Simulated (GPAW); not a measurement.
# BN: which peaks come from the k-mesh?

Qingsongite (BN) in the cubic space group F4̄3m; a = 3.615 Å. Two runs with PBE in GPAW differ in the mesh of k-points. The plot shows ε₂, with Lorentzian lines of 0.30 eV full width. The finer run also keeps more bands (17 against 14), which lie too high to show in the plot.

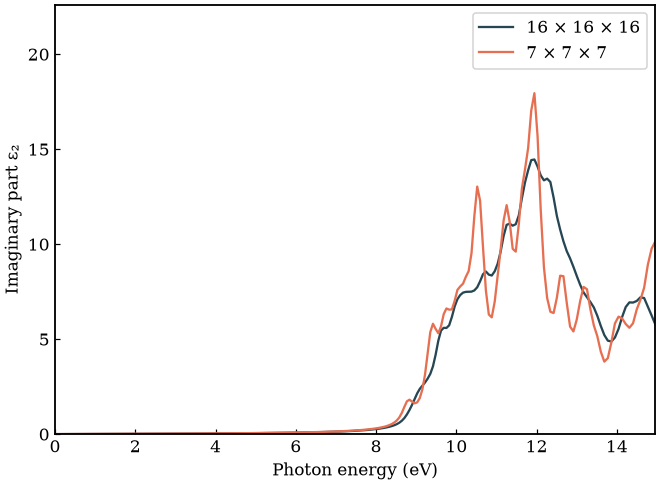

The two curves differ by up to 38 % of the tallest peak. The coarse mesh has a peak at 10.5 eV where the fine one gives less than two thirds of the height. With few points each transition shows as a line of its own, so such peaks belong largely to the sampling, not to the crystal.

Unless a measurement is named, the values are calculated.

Measured cost of this study's runs, whether or not they are used above (GPAW, PBE, BN, 2 atoms, cutoff 500 eV), all on 1 thread of Arm Neoverse V2, shared host:

| run | k-mesh | local-field cutoff | wall time |
| --- | --- | --- | --- |
| SCF | 11×11×11 | – | 3.6 s |
| states at fixed density | 16×16×16 | – | 13 s |
| dielectric function | 16×16×16 | 60 eV | 2.9 s |
| states at fixed density | 7×7×7 | – | 2.5 s |
| dielectric function | 7×7×7 | 60 eV | 1.5 s |

Each time is that of one step. Some steps read the files of earlier runs, which need not all be listed here.
